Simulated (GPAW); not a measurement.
**Ti L₃ ELNES/XANES of Li2TiO3 (Immm) from DFT**

What does one-electron theory with a core hole give for the Ti L₃ edge of Li2TiO3 (Immm)?

Program: GPAW 26.7.0. Level of theory: X-ray absorption from dipole matrix elements to empty bands, plane-wave PAW LDA+U. Results are calculated unless marked as measured.

## Step 1: The starting structure

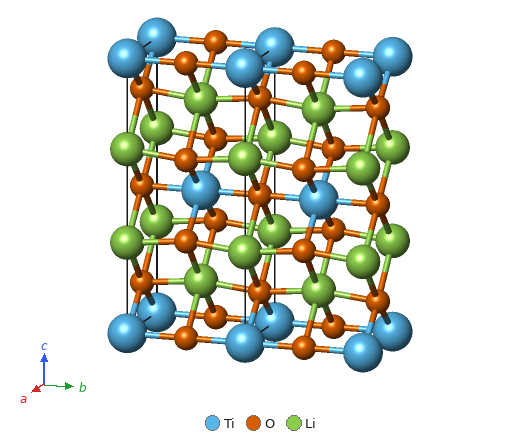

The cell as given, slightly off an axis (titanium blue, oxygen orange, lithium green). 1×2×1 cells are drawn. This picture shows the conventional cell, with its axes. Some periodic images of atoms are drawn too.

## Step 2: Ground state of the crystal

A plain self-consistent run shows whether there is a gap, which decides the set-up of the core-hole run.

Contents of scf.py:

```python
import numpy as np
from ase import Atoms
from ase.parallel import parprint, paropen
from gpaw import GPAW, PW, FermiDirac, Mixer, MixerDif, setup_paths
from gpaw.test import gen
setup_paths.insert(0, '.')
gen('Ti', name='nch2p', xcname='LDA', corehole=(2, 1, 0), write_xml=True)
from gpaw.mpi import world
world.barrier()

atoms = Atoms('TiO3Li2',
    cell=[[-1.473677, 1.993648, 4.536655],
     [1.473677, -1.993648, 4.536655],
     [1.473677, 1.993648, -4.536655]],
    scaled_positions=[[0, 0, 0],
     [0.852346, 0.352346, 0.5],
     [0.147654, 0.647654, 0.5],
     [0.5, 0, 0.5],
     [0.329996, 0.329996, 0],
     [0.670004, 0.670004, 0]],
    pbc=True)
atoms.calc = calc = GPAW(legacy_gpaw=True, mode=PW(500, force_complex_dtype=True), xc='LDA', setups={'Ti': ':d,3', 0: 'nch2p:d,3'},
    kpts={'size': (10, 10, 10), 'gamma': True}, occupations=FermiDirac(0.05),
    charge=0, mixer=Mixer(0.05, 8, 50), maxiter=150,
    convergence={'density': 0.0001, 'eigenstates': 1e-6}, txt='scf.txt')
energy = atoms.get_potential_energy() + calc.get_reference_energy()
ef = calc.get_fermi_level()
out = dict(energy=energy, fermi=ef, forces=atoms.get_forces().tolist())
parprint(f'all-electron energy {energy:.4f} eV, Fermi level {ef:.4f} eV')
ev = np.array([[calc.get_eigenvalues(k, s) for k in range(len(calc.get_ibz_k_points()))] for s in range(calc.get_number_of_spins())])
out['homo'], out['lumo'], out['counts'] = ev[ev < ef].max(), ev[ev > ef].min(), sorted(set((ev < ef).sum((0, 2)).tolist()))
out['filled'] = (ev[:, 0] < ef).sum(1).tolist()
import json
with paropen('out.json', 'w') as f:
    json.dump(out, f)
```

On the command line:

```bash
$ OMP_NUM_THREADS=1 mpirun -n 4 gpaw python scf.py
```

Numbers of over 12 decimals in the logs are rounded to 6 here.

What it wrote:

```text
Input parameters:
  convergence: {density: 0.0001,
                eigenstates: 1e-06}
  kpts: {gamma: True,
         size: (10, 10, 10)}
  maxiter: 150
  mixer: {backend: pulay,
          beta: 0.05,
          method: separate,
          nmaxold: 8,
          weight: 50}
  mode: {ecut: 500.0,
         force_complex_dtype: True,
         name: pw}
  occupations: {fixmagmom: False,
                name: fermi-dirac,
                width: 0.05}
  setups: {0: nch2p:d,3,
           Ti: :d,3}

Initialize ...

[... PAW data sets ...]

Reference energy: -29656.890849  # eV

Spin-paired calculation

[... convergence settings ...]
Symmetries present (total): 8
  [... symmetry matrices ...]

1000 k-points: 10 x 10 x 10 Monkhorst-Pack grid + [1/20,1/20,1/20]
171 k-points in the irreducible part of the Brillouin zone
       k-points in crystal coordinates                weights
   0:     0.00000000    0.00000000    0.00000000          1/1000
   1:     0.10000000   -0.10000000   -0.10000000          2/1000
   2:     0.10000000   -0.10000000    0.00000000          4/1000
   3:     0.10000000   -0.10000000    0.10000000          2/1000
   4:     0.10000000    0.00000000   -0.10000000          4/1000
   5:     0.10000000    0.00000000    0.00000000          4/1000
   6:     0.10000000    0.10000000   -0.10000000          2/1000
   7:     0.20000000   -0.20000000   -0.20000000          2/1000
   8:     0.20000000   -0.20000000   -0.10000000          4/1000
   9:     0.20000000   -0.20000000    0.00000000          4/1000
          ...
 170:     0.50000000    0.50000000    0.50000000          1/1000

Wave functions: Plane wave expansion
  Cutoff energy: 500.000 eV
  Number of coefficients (min, max): 1338, 1379
  Pulay-stress correction: 0.000000 eV/Ang^3 (de/decut=0.000000)
  Using FFTW library
  Wavefunction extrapolation:
    Improved wavefunction reuse through dual PAW basis

Occupation numbers: Fermi-Dirac:
  width: 0.0500  # eV

Eigensolver
   Davidson(niter=2)

Densities:
  Coarse grid: 27*27*27 grid
  Fine grid: 54*54*54 grid
  Total Charge: 0.000000

Density mixing:
  Method: separate
  Backend: pulay
  Linear mixing parameter: 0.05
  old densities: 8
  Width of damping distribution: 1.1
  Damping of long wavelength oscillations: 50

[... Hamiltonian set-up ...]
Number of atoms: 6
Number of atomic orbitals: 33
Number of bands in calculation: 24
Number of valence electrons: 32
Bands to converge: occupied

... initialized

Initializing position-dependent things.

Density initialized from atomic densities
Creating initial wave functions:
  24 bands from LCAO basis set

       Li

        O

       Li

        O  O
       Ti

Atomic positions and initial magnetic moments

Positions:
   0 Ti     0.000000    0.000000    0.000000    ( 0.0000,  0.0000,  0.0000)
   1 O     -0.000000    1.993648    3.196944    ( 0.0000,  0.0000,  0.0000)
   2 O      1.473677    0.000000    1.339711    ( 0.0000,  0.0000,  0.0000)
   3 O      0.000000    1.993648    0.000000    ( 0.0000,  0.0000,  0.0000)
   4 Li    -0.000000   -0.000000    2.994156    ( 0.0000,  0.0000,  0.0000)
   5 Li    -0.000000   -0.000000    6.079154    ( 0.0000,  0.0000,  0.0000)

Unit cell:
           periodic     x           y           z      points  spacing
  1. axis:    yes   -1.473677    1.993648    4.536655    27     0.1352
  2. axis:    yes    1.473677   -1.993648    4.536655    27     0.1038
  3. axis:    yes    1.473677    1.993648   -4.536655    27     0.0878

  Lengths:   5.169874   5.169874   5.169874
  Angles:  146.876222 134.634536  57.311315

Effective grid spacing dv^(1/3) = 0.1394

iter:   1   -48.373281
iter:   2   -46.526868   -1.33  -0.89
iter:   3   -42.351529   -0.77  -0.95
iter:   4   -42.482954   -2.27  -1.32
iter:   5   -42.299847   -1.88  -1.29
iter:   6   -42.384170   -2.33  -2.13
iter:   7   -42.293780   -2.87  -1.94
iter:   8   -42.344621   -3.07  -2.31
iter:   9   -42.284768   -2.53  -2.01
iter:  10   -42.282938   -3.62  -2.68
iter:  11   -42.282685c  -4.52  -2.94
iter:  12   -42.282491c  -4.83  -3.13
iter:  13   -42.282496c  -5.16  -3.23
iter:  14   -42.282297c  -5.30  -3.14
iter:  15   -42.282265c  -6.01c -3.51
iter:  16   -42.282260c  -6.42c -3.89
iter:  17   -42.282260c  -7.52c -4.56c

Converged after 17 iterations.

Dipole moment: (-0.000000, -0.000000, -0.000000) |e|*Ang

Energy contributions relative to reference atoms: (reference = -29656.890849)

Kinetic:        +28.210819
Potential:      -32.719355
External:        +0.000000
XC:             -38.043250
Entropy (-ST):   -0.000000
Local:           +0.269526
SIC:             +0.000000
--------------------------
Free energy:    -42.282260
Extrapolated:   -42.282260

Showing only first 2 kpts
 Kpt  Band  Eigenvalues  Occupancy
  0    14      3.67296    2.00000
  0    15      3.93991    2.00000
  0    16      6.97086    0.00000
  0    17      7.21674    0.00000

  1    14      3.21909    2.00000
  1    15      3.63508    2.00000
  1    16      7.33407    0.00000
  1    17      7.46936    0.00000

Fermi level: 5.05447

Gap: 2.486 eV
Transition (v -> c):
  (s=0, k=114, n=15, [0.40, 0.40, -0.40]) -> (s=0, k=124, n=16, [0.50, 0.00, 0.50])
Direct/indirect transitions are different
Direct gap: 2.680 eV
Transition at: (s=0, k=170, n=15, [0.50, 0.50, 0.50])

Forces in eV/Ang:
  0 Ti    0.00000    0.00000    0.00000
  1 O     0.00000    0.00000    0.45098
  2 O     0.00000    0.00000   -0.45098
  3 O     0.00000    0.00000    0.00000
  4 Li    0.00000    0.00000    0.00188
  5 Li    0.00000    0.00000   -0.00188
Scalar-relativistic atomic LDA calculation for Ti (Titanium, Z=22)
Core hole in 2p state (2p occupation: 6.0)
600 radial gridpoints.
|------------------------------------------------|
|------------------------------------------------|
[... the atom generator's iteration count ...]

Energy contributions:
-------------------------
Kinetic:     +858.169401
XC:           -40.035523
Potential:  -1669.760805
-------------------------
Total:       -851.626927

state      eigenvalue         ekin         rmax
-----------------------------------------------
1s^2.0 :  -178.412898   235.142209        0.046
2s^2.0 :   -19.674824    40.676506        0.270
2p^6.0 :   -16.315972    39.591103        0.219
3s^2.0 :    -2.287902     8.427789        0.869
3p^6.0 :    -1.425558     7.161594        0.900
3d^2.0 :    -0.164024     3.704740        0.977
4s^2.0 :    -0.168799     0.875365        2.882
4p^0.0 :    -0.056429     0.465286        3.811
-----------------------------------------------
(units: Bohr and Hartree)

Generating PAW setup
Kinetic energy of the core from tauc = 793.509929
Cutoffs:
rc(s)=2.400
rc(p)=2.000
rc(d)=2.000
rc(vbar)=1.800
rc(comp)=2.300
rc(nct)=2.400

Kinetic energy of the core states: 789.184048
Charge: 0.0
Core electrons: 10.0
Valence electrons: 12.0
Pseudo-core charge: 0.000001
Shape function alpha=1.890
Pseudo-electron charge 6.382666
state    eigenvalue         norm
--------------------------------
3s(2) :    -2.287902     0.302066
4s(2) :    -0.168799     0.990650
3p(6) :    -1.425558     0.436626
4p(0) :    -0.056429     0.981035
3d(2) :    -0.164024     0.588737
*d    :     0.835976
--------------------------------

Diagonalizing with gridspacing h=0.050

state   all-electron     PAW
-------------------------------
3s:      -2.287902    -2.288205
3p:      -1.425558    -1.426242
3d:      -0.164024    -0.164519
*f:                    0.065395
-------------------------------
all-electron energy -29699.1731 eV, Fermi level 5.0545 eV
```

Elapsed: 46 s, on 4 MPI ranks of Intel Xeon Platinum 8559C (Emerald Rapids), shared host; peak memory 0.25 GiB.

The mesh shows a gap of 2.49 eV, so the hole is first treated in a charged cell, without the excited electron.

## Step 3: Spectrum without a core hole, Ti atom 1

Without a hole the spectrum is the empty density of states of the right symmetry on the absorber, weighted by matrix elements. It needs only the small cell and serves as the baseline. The data set with a hole of occupation 0 only carries the core orbital.

The absorber has 6 O at 1.99 Å (octahedral, site symmetry mmm).

Contents of xas.py:

```python
import numpy as np
from ase import Atoms
from ase.parallel import parprint, paropen
from gpaw import GPAW, PW, FermiDirac, Mixer, MixerDif, setup_paths
from gpaw.test import gen
setup_paths.insert(0, '.')
gen('Ti', name='nch2p', xcname='LDA', corehole=(2, 1, 0), write_xml=True)
from gpaw.mpi import world
world.barrier()

atoms = Atoms('TiO3Li2',
    cell=[[-1.473677, 1.993648, 4.536655],
     [1.473677, -1.993648, 4.536655],
     [1.473677, 1.993648, -4.536655]],
    scaled_positions=[[0, 0, 0],
     [0.852346, 0.352346, 0.5],
     [0.147654, 0.647654, 0.5],
     [0.5, 0, 0.5],
     [0.329996, 0.329996, 0],
     [0.670004, 0.670004, 0]],
    pbc=True)
atoms.calc = calc = GPAW(legacy_gpaw=True, mode=PW(500, force_complex_dtype=True), xc='LDA', setups={'Ti': ':d,3', 0: 'nch2p:d,3'},
    kpts={'size': (10, 10, 10), 'gamma': True}, occupations=FermiDirac(0.02),
    charge=0, mixer=Mixer(0.05, 8, 50), maxiter=150,
    convergence={'density': 0.0001, 'eigenstates': 1e-6}, txt='scf.txt')
energy = atoms.get_potential_energy() + calc.get_reference_energy()
ef = calc.get_fermi_level()
out = dict(energy=energy, fermi=ef, forces=atoms.get_forces().tolist())
parprint(f'all-electron energy {energy:.4f} eV, Fermi level {ef:.4f} eV')
ev = np.array([[calc.get_eigenvalues(k, s) for k in range(len(calc.get_ibz_k_points()))] for s in range(calc.get_number_of_spins())])
out['homo'], out['lumo'], out['counts'] = ev[ev < ef].max(), ev[ev > ef].min(), sorted(set((ev < ef).sum((0, 2)).tolist()))
out['filled'] = (ev[:, 0] < ef).sum(1).tolist()

from ase.units import Ha
from gpaw.xas import dipole_matrix_elements
nb = int(calc.get_number_of_electrons() / 2) + 40
top = nb
nscf = calc.fixed_density(kpts={'size': (9, 9, 9), 'gamma': True},
    convergence={'eigenstates': 1.0}, txt='nscf.txt')
nscf.diagonalize_full_hamiltonian(nbands=nb)
cell = atoms.cell.array
ops = [cell.T @ U.T @ np.linalg.inv(cell.T) for U in nscf.wfs.kd.symmetry.op_scc]
filled = [16]  # bands filled in the ground state, by spin
E = np.arange(-25, 34, 0.1)
fwhm = np.interp(E, [4, 25], [0.9, 3.5])
Y, X, zero, highest = 0, 0, 1e9, 1e9
for spin in range(nscf.get_number_of_spins()):
    wfs = nscf.wfs
    mine = wfs.bd.get_slice()  # this rank's bands
    A = dipole_matrix_elements(wfs.setups[0])
    eps = np.zeros((wfs.kd.nibzkpts, nb))
    d = np.zeros((3, A.shape[1], wfs.kd.nibzkpts, nb), complex)
    for kpt in wfs.kpt_u:
        if kpt.s == spin and 0 in kpt.P_ani:
            eps[kpt.k, mine] = kpt.eps_n * Ha
            d[:, :, kpt.k, mine] = (kpt.weight * wfs.nspins / 2) ** 0.5 * np.inner(A, kpt.P_ani[0])
    world.sum(eps)
    world.sum(d)
    T = np.einsum('amkn,bmkn->abkn', d, d.conj()).real
    T = sum(np.einsum('ai,ijkn,bj->abkn', R, T, R) for R in ops) / len(ops)
    empty = np.ones_like(eps, bool) & (np.arange(nb) >= filled[spin])
    zero, highest = min(zero, eps[empty].min()), min(highest, eps[:, top - 1].min())
    lines = [(eps, T, empty)] if spin == 0 else lines + [(eps, T, empty)]
for eps, T, empty in lines:
    f = np.einsum('aakn->akn', T).reshape(3, -1)
    x = eps.ravel() - zero
    w = np.interp(x, E, fwhm) / 2.35482
    g = np.exp(-0.5 * ((E[:, None] - x) / w) ** 2) / (w * (2 * np.pi) ** 0.5)
    Y = Y + (f * empty.ravel()) @ g.T
    X = X + (f * ~empty.ravel()) @ g.T
out.update(E=E.round(2).tolist(), xas=Y.tolist(), xes=X.tolist(), zero=zero, valid=highest - zero, nk=len(eps), nb=nb)
for i in range(0, len(E), 10):
    parprint(f'{E[i]:7.2f}', *(f'{v:10.3e}' for v in Y[:, i]))
import json
with paropen('out.json', 'w') as f:
    json.dump(out, f)
```

On the command line:

```bash
$ OMP_NUM_THREADS=1 mpirun -n 4 gpaw python xas.py
```

What it wrote:

```text
Input parameters:
  convergence: {density: 0.0001,
                eigenstates: 1e-06}
  kpts: {gamma: True,
         size: (10, 10, 10)}
  maxiter: 150
  mixer: {backend: pulay,
          beta: 0.05,
          method: separate,
          nmaxold: 8,
          weight: 50}
  mode: {ecut: 500.0,
         force_complex_dtype: True,
         name: pw}
  occupations: {fixmagmom: False,
                name: fermi-dirac,
[...]
*d    :     0.835976
--------------------------------

Diagonalizing with gridspacing h=0.050

state   all-electron     PAW
-------------------------------
3s:      -2.287902    -2.288205
3p:      -1.425558    -1.426242
3d:      -0.164024    -0.164519
*f:                    0.065395
-------------------------------
all-electron energy -29699.1731 eV, Fermi level 5.3453 eV
[...]
32.00  2.678e-04  2.795e-04  2.592e-04
  33.00  2.975e-04  2.954e-04  3.229e-04
[key lines of the parts left out:]
Converged after 17 iterations.
Dipole moment: (-0.000000, 0.000000, -0.000000) |e|*Ang
Free energy:    -42.282260
Fermi level: 5.34528
```

Elapsed: 3 min, on 4 MPI ranks; peak memory 0.52 GiB.

The Ti L₃ spectrum, Ti atom 1, no core hole (energy from the lowest empty level; intensity scaled to a mean of 1 over the first 20 eV; polarised curves are means over the symmetry-equivalent atoms):

```tsv
E (eV)	isotropic	ε ∥ x	ε ∥ y	ε ∥ z
-2.0	0.00	0.00	0.00	0.00
-0.5	0.09	0.03	0.11	0.14
1.0	5.12	5.20	5.26	4.91
2.5	2.36	1.93	3.09	2.07
4.0	2.51	2.54	2.58	2.40
5.5	0.14	0.07	0.25	0.10
7.0	0.18	0.20	0.15	0.18
8.5	0.15	0.16	0.11	0.17
10.0	0.19	0.19	0.15	0.22
11.5	0.24	0.22	0.24	0.27
13.0	0.32	0.34	0.36	0.25
14.5	0.31	0.30	0.32	0.30
16.0	0.20	0.19	0.18	0.25
17.5	0.19	0.20	0.16	0.20
19.0	0.25	0.25	0.23	0.26
20.5	0.29	0.27	0.28	0.31
22.0	0.29	0.27	0.30	0.30
23.5	0.31	0.30	0.33	0.31
25.0	0.34	0.34	0.34	0.32
26.5	0.32	0.33	0.34	0.30
28.0	0.28	0.28	0.31	0.26
29.5	0.27	0.26	0.30	0.24
31.0	0.29	0.29	0.32	0.26
```

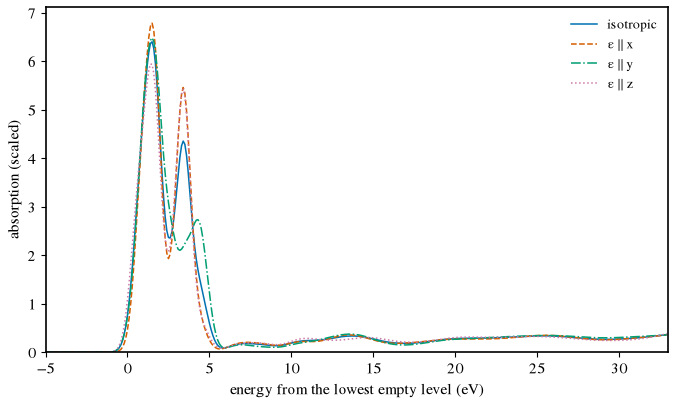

The Ti L₃ edge, Ti atom 1, no core hole: main maxima at 1.5, 3.4 and 13.7 eV.

Main maxima below 30 eV (height): 1.5 eV (6.40), 3.4 eV (4.35) and 13.7 eV (0.33). At an L edge the dipole rule selects empty d (and weakly s) states on the absorber, and the strong line at the onset measures the empty part of its d band. 2p–3d multiplets, which reshape such L edges, aren't in a one-electron spectrum.

The same matrix elements for filled bands give the Ti L₃ emission of Ti atom 1 (ground-state approximation; energy from the lowest empty level, largest value 1):

```tsv
E (eV)	emission
-24.0	0.00
-22.5	0.00
-21.0	0.00
-19.5	0.02
-18.0	0.03
-16.5	0.00
-15.0	0.00
-13.5	0.00
-12.0	0.00
-10.5	0.00
-9.0	0.00
-7.5	0.05
-6.0	0.97
-4.5	0.44
-3.0	0.12
-1.5	0.00
0.0	0.00
1.5	0.00
3.0	0.00
```

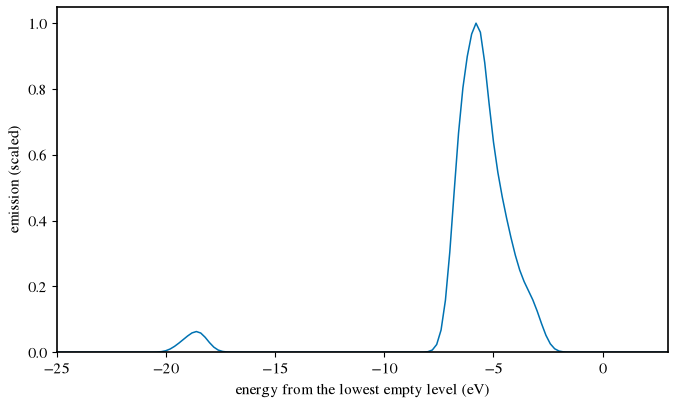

X-ray emission from the filled bands.

Emission maxima: -18.6 eV (0.06) and -5.8 eV (1.00).

## Step 4: Reference energy of the supercell

The photon energy needs a difference of total energies, so the cell and mesh of the coming hole run are first run without a hole.

scf.py, as its differences from that of step 2:

```diff
@@ -10,15 +10,21 @@
 
-atoms = Atoms('TiO3Li2',
-    cell=[[-1.473677, 1.993648, 4.536655],
-     [1.473677, -1.993648, 4.536655],
-     [1.473677, 1.993648, -4.536655]],
+atoms = Atoms('Ti2O6Li4',
+    cell=[[2.947354, -3.987296, 0],
+     [2.947354, 3.987296, 0],
+     [-1.473677, 1.993648, 4.536655]],
     scaled_positions=[[0, 0, 0],
-     [0.852346, 0.352346, 0.5],
-     [0.147654, 0.647654, 0.5],
-     [0.5, 0, 0.5],
-     [0.329996, 0.329996, 0],
-     [0.670004, 0.670004, 0]],
+     [0.5, 0.5, 0],
+     [0.102346, 0.25, 0.704692],
+     [0.602346, 0.75, 0.704692],
+     [0.397654, 0.25, 0.295308],
+     [0.897654, 0.75, 0.295308],
+     [0.75, 0.25, 0],
+     [0.25, 0.75, 0],
+     [0.329996, 0, 0.659992],
+     [0.829996, 0.5, 0.659992],
+     [0.670004, 0, 0.340008],
+     [0.170004, 0.5, 0.340008]],
     pbc=True)
 atoms.calc = calc = GPAW(legacy_gpaw=True, mode=PW(500, force_complex_dtype=True), xc='LDA', setups={'Ti': ':d,3', 0: 'nch2p:d,3'},
-    kpts={'size': (10, 10, 10), 'gamma': True}, occupations=FermiDirac(0.05),
+    kpts={'size': (4, 4, 4), 'gamma': True}, occupations=FermiDirac(0.02),
     charge=0, mixer=Mixer(0.05, 8, 50), maxiter=150,
```

On the command line:

```bash
$ OMP_NUM_THREADS=1 mpirun -n 4 gpaw python scf.py
```

What it wrote:

```text
Input parameters:
  convergence: {density: 0.0001,
                eigenstates: 1e-06}
  kpts: {gamma: True,
         size: (4, 4, 4)}
  maxiter: 150
  mixer: {backend: pulay,
          beta: 0.05,
          method: separate,
          nmaxold: 8,
          weight: 50}
  mode: {ecut: 500.0,
         force_complex_dtype: True,
         name: pw}
  occupations: {fixmagmom: False,
                name: fermi-dirac,
[...]
4s(2) :    -0.168799     0.990650
3p(6) :    -1.425558     0.436626
4p(0) :    -0.056429     0.981035
3d(2) :    -0.164024     0.588737
*d    :     0.835976
--------------------------------

Diagonalizing with gridspacing h=0.050

state   all-electron     PAW
-------------------------------
3s:      -2.287902    -2.288205
3p:      -1.425558    -1.426242
3d:      -0.164024    -0.164519
*f:                    0.065395
-------------------------------
all-electron energy -59398.3428 eV, Fermi level 5.1853 eV
[key lines of the parts left out:]
Converged after 17 iterations.
Dipole moment: (0.000000, -0.000000, -0.000000) |e|*Ang
Free energy:    -84.561094
Fermi level: 5.18528
```

The job ended after 20 s (4 MPI ranks; peak memory 0.26 GiB).

Reference energy: -59398.343 eV with the cores included.

(Continued in part 2 of 3.)

[Banner, clock and machine lines of the logs are left out without a mark of their own.]

[Logs are printed without paths, hosts, clocks, repeated set-up lines and the standing remarks that a program may print on its own settings, such as how far it seeks lower states.]

[Hosts, paths, dates, database ids (printed as entryN), source tags and the programs' standing remarks are cut or masked in the printed files.]

[Lists of maxima count a maximum above −3 eV only where it reaches 4 % of the highest in the window and stands out from its surroundings by 2 % of it (1.5 % where it reaches 55 %); shoulders and weaker maxima are passed over, and of the rest the first, up to two pre-edge ones and the few strongest are named.]
